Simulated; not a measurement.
**SrC2 (I4/mmm): a soft mode frozen in**

Wanted: the energy along a soft mode of SrC2 (I4/mmm) and the structure at the end.

Program: an electronic-structure code. Level of theory: DFT LDA, scalar-relativistic, plane waves, PAW. Results are calculated unless marked as measured.

## 1. Set-up

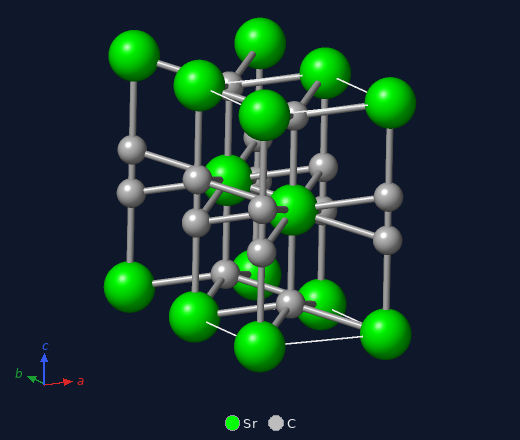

The cell as given, slightly off an axis (strontium green, carbon light grey). 1×2×1 cells are drawn. This picture shows the conventional cell, with its axes. Some periodic images of atoms are drawn too.

## 2. Response at finite wavevector

The cell comes from relaxations at this level that are not shown. Stability and thermal properties need the whole zone. Linear response on a 2×2×2 q mesh gives force constants as far as a supercell of that size would, and the tensors from the zone-centre run are typed in so that the long-range dipole term is interpolated apart.

File input.yaml:

```yaml
crystal:
  lattice:
    - [-1.9957096244, 1.9957096244, 3.3421580975]
    - [1.9957096244, -1.9957096244, 3.3421580975]
    - [1.9957096244, 1.9957096244, -3.3421580975]
  atoms:
    - { symbol: Sr, position: [0.0, 0.0, 0.0] }
    - { symbol: C, position: [0.4063730015, 0.4063730015, 0.0] }
    - { symbol: C, position: [0.5936269985, 0.5936269985, 0.0] }
kpoints:
  mp_grid: { grid: [12, 12, 12] }
hamiltonian:
  xc: lda
scf:
  occupations: { method: fixed }
output:
  eigenvalues: true
phonons:
  method: dfpt
  qmesh: [2, 2, 2]
  temperatures: { t_max: 1000, t_step: 50 }
  qpath:
    path:
      - [[0.0, 0.0, 0.0], [0.0, 0.0, 0.5], [0.25, 0.25, 0.25], [0.0, 0.5, 0.0], [0.0, 0.0, 0.0], [0.5, 0.5, -0.5], [0.33914166, 0.66085834, -0.33914166]]
      - [[-0.33914166, 0.33914166, 0.33914166], [0.0, 0.0, 0.0]]
      - [[0.0, 0.0, 0.5], [-0.17828333, 0.17828333, 0.5]]
      - [[0.5, 0.5, -0.17828333], [0.5, 0.5, -0.5]]
    npoints: 10
  non_analytic_term:
    high_frequency_dielectric_tensor: [[3.5568, 0.0, 0.0], [0.0, 3.5568, 0.0], [0.0, 0.0, 4.3253]]
    born_effective_charges:
      - { species: Sr, tensor: [[2.4371, 0.0, 0.0], [0.0, 2.4371, 0.0], [0.0, 0.0, 2.1514]] }
      - { species: C, tensor: [[-1.2185, 0.0, 0.0], [0.0, -1.2185, 0.0], [0.0, 0.0, -1.0757]] }
      - { species: C, tensor: [[-1.2185, 0.0, 0.0], [0.0, -1.2185, 0.0], [0.0, 0.0, -1.0757]] }
    source: "zone-centre run at this cell"
```

The run is started by

```console
$ dft run input.yaml --threads 4 --pin off --max-ram 7168MiB --backend cpu --events-out ev --progress --plain --runs-dir out
```

Numbers of over 12 decimals in the logs are rounded to 6 here.

The program printed:

```text
Warning: phonons: the dynamical matrix that this run interpolates holds no multipole term above the dipole-dipole one, and a site of this crystal is no centre of inversion, so its interpolated transverse optical and acoustic branches and sound speeds can stay off near Gamma, and the density of states and the thermodynamics with them. What a run solves at a wave vector of phonons.qpoints, Gamma apart, where the deck admits one, is free of this, and under fd what a larger phonons.supercell samples
Engine: dft, aarch64-unknown-linux-gnu
Pseudopotentials: kind: paw
Pseudopotential: Sr, paw, valence charge 10, recommended cutoff 420 eV (normal), Sr.paw
Pseudopotential: C, paw, valence charge 4, recommended cutoff 420 eV (normal), C.paw
Functional definition: SPW92
  exchange = slater_x
  correlation = pw_c
Crystal: 3 atoms, lattice volume = 53.245 Å³
Basis set: ecut = 420 eV, 1039 PW (Γ), exchange–correlation on 60×60×60 points (8 copies of the dense FFT grid, shifted against one another)
Bands: 13, of which v1, the nominal top of the filled ones, is band 9 counted from 1 (8 counted from 0)
Symmetry: 16 space group operations
k-points: 163 of 1728
Non-local potential: Sr, projectors of the file, l = 0: 3, l = 1: 2, l = 2: 2
Non-local potential: C, projectors of the file, l = 0: 2, l = 1: 2, l = 2: 1
PAW form: soft (Blöchl's): semilocal exchange-correlation on the pseudo side does not see the compensation charge
PAW frozen core: Sr, regenerated for the run's functional, and the local potential with it (the file was generated under x = pbe(κ = 0.804, μ = 0.219515), c = pbe(β = 0.066725))
PAW frozen core: C, regenerated for the run's functional, and the local potential with it (the file was generated under x = pbe(κ = 0.804, μ = 0.219515), c = pbe(β = 0.066725))
PAW one-centre angular grid: Sr, 110 points (default); XC on 64 Gauss nodes
PAW one-centre angular grid: C, 110 points (default); XC on 64 Gauss nodes
Initial density: superposition of atomic densities (neutral atoms: chi_scale 0, normalization atom), corrected by the library's trained network
Initial wavefunctions: pseudopotential atomic-orbital guess
Functional: x = slater, c = lda
SCF iter   1: F=—  HF=-3929.949248 eV  |F-HF|=—  |Δ(HF+E_count)|=         —  Δρ=6.39e-3  dr2=1.85e-2  ethr=1.77e-3  ⟨swp⟩=5.1  Hψ=12413  notcnv=0  defer=239
preconditioner: auto → none  [insulator: Δε(μ)=1.191 eV  Ē_g=13.725 eV  n_scr=14 (ndim 8)  ℏωp=20.4 eV  f_vac=0.000  ε∞_Penn≈3.2]
SCF iter   2: F=—  HF=-3929.943011 eV  |F-HF|=—  |Δ(HF+E_count)|=   6.24e-3  Δρ=2.67e-3  dr2=1.46e-3  ethr=1.03e-4  ⟨swp⟩=2.1  Hψ=4424  notcnv=0  defer=323
SCF iter   3: F=—  HF=-3929.942519 eV  |F-HF|=—  |Δ(HF+E_count)|=   4.92e-4  Δρ=9.78e-4  dr2=2.67e-4  ethr=8.11e-6  ⟨swp⟩=2.4  Hψ=3210  notcnv=0  defer=323
SCF iter   4: F=—  HF=-3929.942421 eV  |F-HF|=—  |Δ(HF+E_count)|=   9.77e-5  Δρ=1.30e-4  dr2=9.41e-6  ethr=1.49e-6  ⟨swp⟩=2.0  Hψ=2756  notcnv=0  defer=241
SCF iter   5: F=—  HF=-3929.942417 eV  |F-HF|=—  |Δ(HF+E_count)|=   4.67e-6  Δρ=2.12e-5  dr2=2.42e-7  ethr=5.23e-8  ⟨swp⟩=2.6  Hψ=3706  notcnv=0  defer=30
SCF iter   6: F=—  HF=-3929.942418 eV  |F-HF|=—  |Δ(HF+E_count)|=   1.45e-6  Δρ=4.20e-6  dr2=4.72e-9  ethr=1.35e-9  ⟨swp⟩=2.2  Hψ=3204  notcnv=0  defer=6
SCF iter   7: F=—  HF=-3929.942418 eV  |F-HF|=—  |Δ(HF+E_count)|=   1.69e-9  Δρ=5.28e-7  dr2=7.89e-11  ethr=2.62e-11  ⟨swp⟩=2.4  Hψ=3015  notcnv=0  defer=6
SCF iter   8: F=—  HF=-3929.942418 eV  |F-HF|=—  |Δ(HF+E_count)|=  9.55e-12  Δρ=1.35e-7  dr2=1.10e-11  ethr=1.00e-12  ⟨swp⟩=9.7  Hψ=14444  notcnv=0
SCF iter   9: F=-3929.942418 eV  HF=-3929.942418 eV  |F-HF|=2.73e-12  |Δ(HF+E_count)|=  9.09e-13  Δρ=3.86e-8  dr2=1.19e-12  ethr=1.00e-12  ⟨swp⟩=6.2  Hψ=8916  notcnv=0
SCF 1 converged in 9 iterations: F = -3929.942418 eV  dr2 = 1.19e-12
  greatest PAW one-centre occupation: 0.987 electrons in one spin orbital (limit 2), on the Sr atom at site 0 (counted from 0), in its partial waves of l = 0
NSCF: frozen V_eff on 163 k-points
NSCF: frozen V_eff on 280 k-points
DFPT response loops at q = (0, 0, 0) (fractional): preconditioner auto → none (the input reference at scf.mixing.eps_inf says where Resta's filter doesn't serve); β = 0.50; Broyden in place of MSR1
NSCF: frozen V_eff on 952 k-points
DFPT response loops at q = (0, 0, -0.5) (fractional): preconditioner auto → Resta (q_TF=auto, 2.277 Å⁻¹)  ε∞=6.9 (no band partly filled); β = 1.00, the filter's whole step (`scf.mixing.beta` (0.50) is not read by the response loops at its default; to damp them type it under 1.00, their step now; it binds the ground state too); Broyden in place of MSR1
NSCF: frozen V_eff on 952 k-points
DFPT response loops at q = (0, -0.5, 0) (fractional): mixed as the last ones told, above
NSCF: frozen V_eff on 560 k-points
DFPT response loops at q = (-0.5, -0.5, -0.5) (fractional): mixed as the last ones told, above
SCF converged after 9 iterations
Free energy (F): -3929.942418 eV
Harris-Foulkes:  -3929.942418 eV  (|F-HF|=2.73e-12)
Internal energy: -3929.942418 eV  (E = F + TS)
E sigma→0 (E₀):  -3929.942418 eV
Fermi energy:    5.107370 eV
--- Per-component energies (eV) ---
  E_band       = -102.509062
  E_kinetic    = 419.847326
  E_local      = -877.858274  (includes V_loc(G=0)·N_el)
  E_nonlocal   = 264.869001
  E_hartree    = 213.206141
  E_xc         = -265.413769
  E_vxc        = -278.302301  (∫ρ·V_xc dr)
  E_paw        = -2779.848718  (= ΣΔE_a)
  E_vpaw       = -57.477099  (= ΣTr[D̂ρ^β])
  E_aug_tail   = 0.000014  (compensation charges beyond the density's cutoff)
  E_ewald      = -905.163940
  E_core_change = 0.419800  (= ΣΔE_core)
  E_smearing   = -0.000000  (= −TS)
  E_closure    = 0.000000  (closes the sum)
  Σ components = -3929.942418   (vs F -3929.942418, Δ=0.00e0)
--- Band table (eV; the first three rows and the last of 163) ---
  k-point 0: bands = [... 5 lower, 2.7291, 2.9196, 4.2023, 4.2023, 8.4347, 8.4347, 9.5300, 10.6625]
  k-point 1: bands = [... 5 lower, 2.7003, 2.8532, 4.0329, 4.1535, 8.2263, 8.7242, 9.8080, 10.9361]
  k-point 2: bands = [... 5 lower, 2.5832, 2.7063, 3.8335, 4.0482, 7.7418, 9.5128, 10.5728, 11.4016]
  k-point 162: bands = [... 5 lower, 1.4843, 3.8239, 3.8239, 5.0781, 8.2331, 11.3468, 11.9908, 11.9908]
--- Phonons (Γ-DFPT): 4 representative perturbations + reference (Σ response iterations 12) ---
  ASR residual: 3.703e-5 → 0.000e0 eV/Å²; symmetrization residual: 8.783e-7 eV/Å²
  ASR residual per site (eV/Å²): 3.70e-5 3.12e-5 3.12e-5
  Γ frequencies (cm⁻¹): 0.00 0.00 0.00 206.76 206.76 244.94 244.94 253.70 1891.61
--- Phonons (arbitrary-q DFPT): 4 irreducible q on the 2×2×2 mesh ---
  q = [0.0000, 0.0000, 0.0000] (star 1, of the zone-centre solve; hermiticity 2.19e-8, symmetrization 2.09e-16): -0.00 -0.00 0.00 206.76 206.76 244.94 244.94 253.70 1891.61
  q = [0.0000, 0.0000, -0.5000] (star 2, 4 solved perturbations in 1512 linear systems a pass and spin channel, the states on 476 of 1728 k-point pairs; hermiticity 3.13e-8, symmetrization 8.15e-15): -130.44 60.14 103.47 134.32 219.41 256.80 283.33 291.31 1894.24
  q = [0.0000, -0.5000, 0.0000] (star 4, 6 solved perturbations on 476 of 1728 k-point pairs; hermiticity 2.81e-8, symmetrization 3.22e-15): 96.82 103.27 135.90 161.92 234.75 244.68 244.82 311.75 1892.75
  q = [-0.5000, -0.5000, -0.5000] (star 1, 4 solved perturbations in 886 linear systems a pass and spin channel, the states on 280 of 1728 k-point pairs; hermiticity 3.62e-8, symmetrization 6.42e-15): 31.00 31.00 71.98 71.98 119.85 248.98 248.98 261.28 1898.04
  sum rule: each row above includes the acoustic sum rule's correction from the zone centre's row sums; it moved no ω² by more than (0.84 cm⁻¹)²
  mesh force constants: q→R imaginary residual 1.49e-18; ASR residual 3.703e-5 → 0.000e0 eV/Å²; symmetrization residual 2.842e-14 eV/Å²
  interpolated dispersion: 95 rows × 9 modes
  density of states and harmonic sums: on the 18×18×22 q-mesh, interpolated from the force constants of a 2×2×2 supercell (with the dipole–dipole term of supplied tensors)
  largest difference from the sums on the solved wave vectors: F 3.61e-2 eV, S 5.34e-5 and C_V 1.71e-5 eV/K
  zero-point energy: 0.204792 eV/cell   skipped modes (ω ≤ 0): 834, of them read as no rigid motion or as one in doubt: 831 (4.254e-1 modes/cell left out, lowest -130.44 cm⁻¹)   left out of the sums: 4.73e-2 of the cell's modes: C_V's classical limit lies that fraction below 3 k_B per atom; for a crystal, a wire or a layer, F and S can be off by more, and a phonons.interpolated_qmesh denser along its periods is the remedy for the sampling
```

Elapsed: 86 s, on 4 threads of Arm Neoverse V1, shared host; peak memory 1 GiB.

In the SCF lines HF is the Harris–Foulkes energy and dr2 the Hartree energy of the density residual, in eV; the loop may stop once dr2 is under the threshold and the program's other checks hold. Hψ counts applications of the Hamiltonian.

Numbers from this step:

| Property | Result |
| --- | --- |
| gap on the k-mesh | 1.276 eV |
| volume per atom | 17.75 Å³ |
| sum-rule residual before enforcement | 3.70e-5 eV/Å² |
| lowest frequency on the path | -130.4 cm⁻¹ |
| point group | 4/mmm |
| highest frequency on the path or at a solved wavevector | 1898 cm⁻¹ |
| highest optical mode at the zone centre (no LO-TO term) | 1892 cm⁻¹ |
| lowest optical zone-centre mode | 206.8 cm⁻¹ |
| lowest mode on the q mesh (acoustic modes at Γ apart) | -130.4 cm⁻¹ |

Frequencies (cm⁻¹) solved at each irreducible wavevector; negative means imaginary. Frequencies by wavevector, by row:

| q in reciprocal lattice units | star | mode 1 | mode 2 | mode 3 | mode 4 | mode 5 | mode 6 | mode 7 | mode 8 | mode 9 |
| --- | --- | --- | --- | --- | --- | --- | --- | --- | --- | --- |
| 0 0 0 | 1 | 0 | 0 | 0 | 206.8 | 206.8 | 244.9 | 244.9 | 253.7 | 1892 |
| 0 0 -0.5 | 2 | -130.4 | 60.1 | 103.5 | 134.3 | 219.4 | 256.8 | 283.3 | 291.3 | 1894 |
| 0 -0.5 0 | 4 | 96.8 | 103.3 | 135.9 | 161.9 | 234.8 | 244.7 | 244.8 | 311.8 | 1893 |
| -0.5 -0.5 -0.5 | 1 | 31 | 31 | 72 | 72 | 119.8 | 249 | 249 | 261.3 | 1898 |

Interpolated from a 2×2×2 q mesh, rough between the solved points, with the LO-TO term (at Γ the limit along the path; where Γ stands inside the path, tables give the limit on arrival). The phonon branches at the labelled points (cm⁻¹):

| point | branch 1 | branch 2 | branch 3 | branch 4 | branch 5 | branch 6 | branch 7 | branch 8 | branch 9 |
| --- | --- | --- | --- | --- | --- | --- | --- | --- | --- |
| Γ | 0 | 0 | 0 | 207 | 245 | 245 | 254 | 353 | 1892 |
| X | -130 | 60 | 104 | 134 | 219 | 257 | 283 | 291 | 1894 |
| P | 20 | 20 | 130 | 163 | 163 | 256 | 290 | 290 | 1891 |
| N | 97 | 103 | 136 | 162 | 235 | 245 | 245 | 312 | 1893 |
| Γ | 0 | 0 | 0 | 207 | 242 | 245 | 245 | 349 | 1892 |
| M | 31 | 31 | 72 | 72 | 120 | 249 | 249 | 261 | 1898 |
| S | 56 | 81 | 122 | 148 | 179 | 242 | 266 | 270 | 1897 |
| jump to S0 | 56 | 81 | 122 | 148 | 179 | 242 | 266 | 270 | 1897 |
| Γ | 0 | 0 | 0 | 207 | 245 | 245 | 254 | 353 | 1892 |
| jump to X | -130 | 60 | 104 | 134 | 219 | 257 | 283 | 291 | 1894 |
| R | -97 | 70 | 124 | 126 | 228 | 249 | 268 | 276 | 1896 |
| jump to G′ | -97 | 70 | 124 | 126 | 228 | 249 | 268 | 276 | 1896 |
| M | 31 | 31 | 72 | 72 | 120 | 249 | 249 | 261 | 1898 |

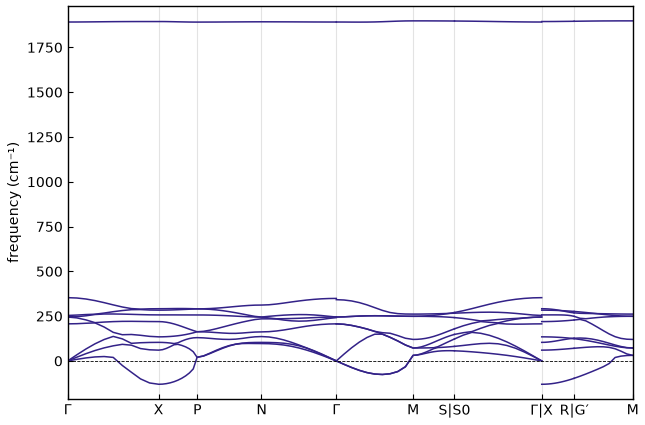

Phonon branches along the path.

Symmetry leaves 4 wavevectors to solve. The lowest mode among them, the acoustic zeros apart, lies at q = (0, 0, -0.5) and is imaginary, 130.4i cm⁻¹, so the energy falls along it.

## 3. The mode frozen in, largest atomic shift 0 Å

The mode followed lies at q = (0, 0, -0.5) with frequency 130.4i cm⁻¹, the softest among the wavevectors solved. At small amplitude the distorted cell has space group no. 64 by a symmetry search on the positions. The undistorted cell that holds it gives the zero of energy on the same k mesh.

System of this step: SrC2. Symmetry: I4/mmm, No. 139, tetragonal system. The conventional cell has a = 3.991 Å, b = 3.991 Å, c = 6.684 Å, α = 90.00°, β = 90.00°, γ = 90.00°. Nearest to Sr lie 10 C at 2.72 to 2.89 Å. C has 1 C at 1.25 Å and 5 Sr at 2.72 to 2.89 Å nearest. Farther neighbours are not listed.

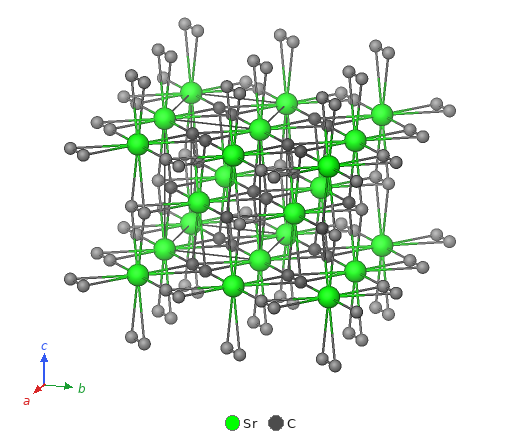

The cell of this step (strontium green, carbon dark grey). 2×2×1 cells are drawn. Some periodic images of atoms are drawn too.

File input.yaml:

```yaml
crystal:
  lattice:
    - [-1.9957096244, 1.9957096244, 3.3421580975]
    - [1.9957096244, -1.9957096244, 3.3421580975]
    - [3.9914192488, 3.9914192488, 0.0]
  atoms:
    - { symbol: Sr, position: [0.5, 0.5, 0.5] }
    - { symbol: Sr, position: [0.0, 0.0, 0.0] }
    - { symbol: C, position: [0.9063730015, 0.9063730015, 0.5] }
    - { symbol: C, position: [0.4063730015, 0.4063730015, 0.0] }
    - { symbol: C, position: [0.0936269985, 0.0936269985, 0.5] }
    - { symbol: C, position: [0.5936269985, 0.5936269985, 0.0] }
kpoints:
  mp_grid: { grid: [6, 6, 6] }
hamiltonian:
  xc: lda
scf:
  occupations: { method: gaussian, width: 0.02 }
output:
  forces: true
  stress: true
  eigenvalues: true
```

The program printed:

```text
[...]
Crystal: 6 atoms, lattice volume = 106.491 Å³
Basis set: ecut = 420 eV, 2085 PW (Γ)
Bands: 24, of which v1, the nominal top of the filled ones, is band 18 counted from 1 (17 counted from 0)
Symmetry: 16 space group operations
[...]
k-points: 52 of 216
[...]
k-point 0: bands = [... 14 lower, 3.8933, 4.2024, 4.2024, 4.2216, 6.3834, 8.4347, 8.4347, 9.5300, ... 1 higher]
  k-point 1: bands = [... 14 lower, 3.8938, 4.0330, 4.1536, 4.1751, 6.4809, 8.2263, 8.7242, 9.8080, ... 1 higher]
  k-point 2: bands = [... 14 lower, 3.8336, 3.9074, 4.0358, 4.0483, 6.7655, 7.7418, 9.5128, 10.5728, ... 1 higher]
  k-point 51: bands = [... 14 lower, 3.3516, 3.3516, 4.7324, 4.7324, 9.0756, 9.0756, 10.6272, 10.6272, ... 1 higher]
[key lines of the parts left out:]
SCF converged after 6 iterations
Free energy (F): -7859.884857 eV
Fermi energy:    5.736979 eV
P = ⅓ Tr σ = -0.0002 GPa (-0.002 kbar)
```

Wall time 1.9 s (4 threads); peak memory 0.4 GiB; 6.9 s of CPU time.

Numbers from this step:

* pressure: -1.62e-4 GPa
* gap on the k-mesh: 1.293 eV
* energy from the undistorted cell: 0 meV/atom

At this level the gap is 1.29 eV on the k-mesh of the self-consistent run, which can miss the band edges.

## 4. The mode frozen in, largest atomic shift 0.04 Å

The atoms are moved along the unstable eigenvector, the largest shift by 0.04 Å, with the cell fixed.

input.yaml, the sections that differ from step 3:

```yaml
crystal:
  lattice:
    - [-1.9957096244, 1.9957096244, 3.3421580975]
    - [1.9957096244, -1.9957096244, 3.3421580975]
    - [3.9914192488, 3.9914192488, 0.0]
  atoms:
    - { symbol: Sr, position: [0.5, 0.5, 0.5] }
    - { symbol: Sr, position: [0.0, 0.0, 0.0] }
    - { symbol: C, position: [0.9063730015, 0.9063730015, 0.5070862692] }
    - { symbol: C, position: [0.4063730015, 0.4063730015, -0.0070862692] }
    - { symbol: C, position: [0.0936269985, 0.0936269985, 0.4929137308] }
    - { symbol: C, position: [0.5936269985, 0.5936269985, 0.0070862692] }
# kpoints, hamiltonian, scf, output: as in step 3
```

The program printed:

```text
[...]
Crystal: 6 atoms, lattice volume = 106.491 Å³
Basis set: ecut = 420 eV, 2085 PW (Γ)
Bands: 24, of which v1, the nominal top of the filled ones, is band 18 counted from 1 (17 counted from 0)
Symmetry: 8 space group operations
[...]
k-points: 52 of 216
[...]
k-point 0: bands = [... 14 lower, 3.8999, 4.2115, 4.2123, 4.2223, 6.3765, 8.4250, 8.4306, 9.5281, ... 1 higher]
  k-point 1: bands = [... 14 lower, 3.9004, 4.0419, 4.1622, 4.1770, 6.4746, 8.2223, 8.7138, 9.8062, ... 1 higher]
  k-point 2: bands = [... 14 lower, 3.8410, 3.9141, 4.0397, 4.0560, 6.7602, 7.7378, 9.4981, 10.5715, ... 1 higher]
  k-point 51: bands = [... 14 lower, 3.3576, 3.3576, 4.7300, 4.7300, 9.0785, 9.0785, 10.6003, 10.6003, ... 1 higher]
[key lines of the parts left out:]
SCF converged after 6 iterations
Free energy (F): -7859.886595 eV
Fermi energy:    5.724241 eV
P = ⅓ Tr σ = -0.2378 GPa (-2.378 kbar)
```

It took 1.9 s on 4 threads; peak memory 0.41 GiB; 7 s of CPU time.

This step gave:

```
pressure                         : -0.2378 GPa
gap on the k-mesh                : 1.305 eV
energy from the undistorted cell : -0.29 meV/atom
```

The energy, extrapolated to zero smearing, is -0.29 meV/atom against the undistorted cell.

The run ends at a pressure of -0.24 GPa, with forces up to 0.20 eV/Å.

## 5. Energy along the mode, all amplitudes (two of the runs are shown above)

An imaginary frequency means negative curvature, so the energy should fall and then rise again as anharmonic terms take over.

This step gave:

```yaml
depth_at_the_lowest_point_sampled: 0.29 meV/atom
largest_atomic_shift_at_that_point: 0.04 Å
```

Table of energy from the parent by largest atomic shift:

| largest atomic shift (Å) | energy from the parent (meV/atom) |
| --- | --- |
| 0.0000 | 0 |
| 0.0400 | -0.29 |
| 0.0800 | 0.114 |
| 0.1400 | 9.95 |

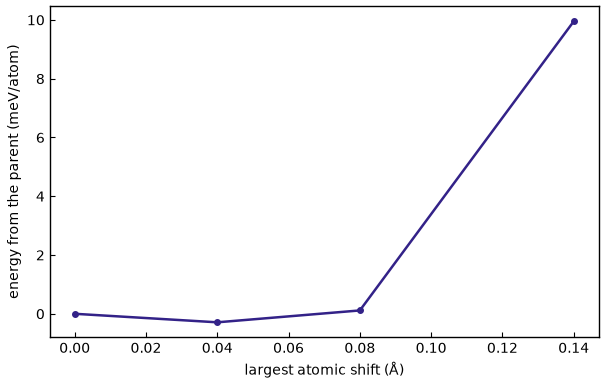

Energy from the parent against largest atomic shift.

Displacement at unit largest shift by atom:

| atom | x (Å) | y (Å) | z (Å) | size |
| --- | --- | --- | --- | --- |
| Sr1 | 0.000 | 0.000 | 0.000 | 0.000 |
| Sr2 | 0.000 | 0.000 | 0.000 | 0.000 |
| C3 | 0.707 | 0.707 | 0.000 | 1.000 |
| C4 | -0.707 | -0.707 | 0.000 | 1.000 |
| C5 | -0.707 | -0.707 | 0.000 | 1.000 |
| C6 | 0.707 | 0.707 | 0.000 | 1.000 |

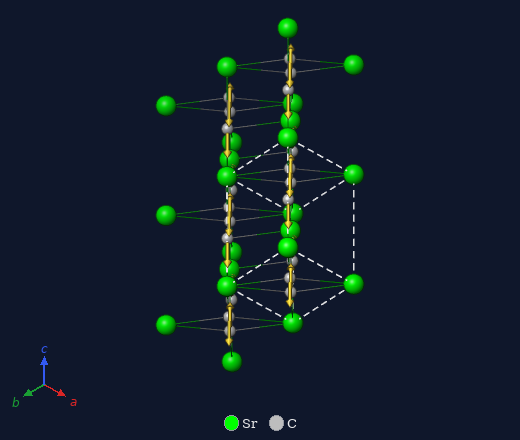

Displacement at unit largest shift as arrows, the longest 1.000 Å. 1×2×2 cells are drawn. Some periodic images of atoms are drawn too.

The lowest of the steps tried is at 0.04 Å, 0.29 meV/atom below the parent; the bottom of the well need not coincide with a step.

(Continued in part 2 of 2.)

[Logs are printed without paths, hosts, clocks, repeated set-up lines and the standing remarks that a program may print on its own settings, such as how far it seeks lower states.]

[Hosts, paths, dates, database ids (printed as entryN), source tags and the programs' standing remarks are cut or masked in the printed files.]
